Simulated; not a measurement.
System: AlSi3Sn3, space group P-62m (No. 189), 7 atoms in the cell.

Space group P-62m (No. 189). a = 7.985 Å, b = 7.985 Å, c = 2.923 Å, α = 90.00°, β = 90.00°, γ = 120.00°
```csv
atom,site,symmetry,x,y,z
Al,1b,-62m,0.0000,0.0000,0.5000
Si,3f,m2m,0.7256,0.0000,0.0000
Sn,3f,m2m,0.6099,0.6099,0.0000
```

DFT PBE+D3(BJ), scalar-relativistic, plane waves, PAW, no spin polarisation, 6×6×12 k mesh, 420 eV cutoff.

What will the band structure and density of states look like? The path is Γ–M–K–Γ–A–L–H–A|L–M|H–K.

A metal: 4 bands cross the Fermi level along this path. At Γ the nearest levels lie 0.26 eV below and 1.59 eV above the Fermi level. The density of states at the Fermi level is about 2.7 per eV and cell (mean within 0.25 eV), or 0.39 per atom. By projected weight, the states within 0.3 eV of the Fermi level are Sn 5p (40 %) and Si 3p (35 %).

The structure is an invented one, so it need not be a known or stable phase.

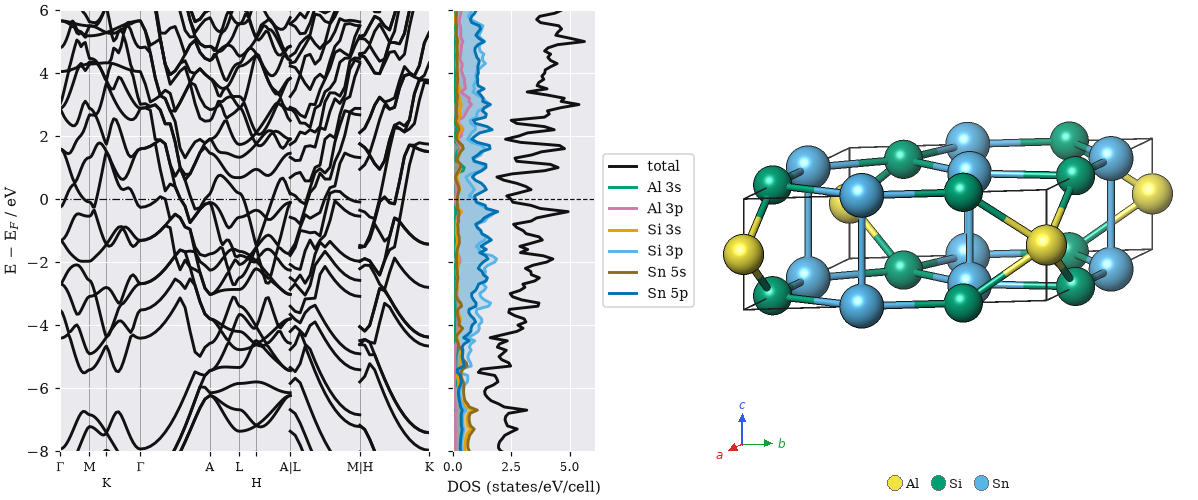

Band structure and density of states, beside the structure. Energies are counted from the Fermi level. The partial curves are projected on Löwdin-orthogonalised atomic shells.

The PBE+D3(BJ) single point behind this (7 atoms in its input) took 3.1 min (wall time) on one thread of AMD EPYC 7B13 (Zen 3), with a peak memory of 0.84 GiB. The command was `dft run input.yaml --threads 1 --pin off --max-ram 2560MiB --backend cpu --events-out ev --progress --plain --runs-dir out`. The host was shared, and the program was a development build.
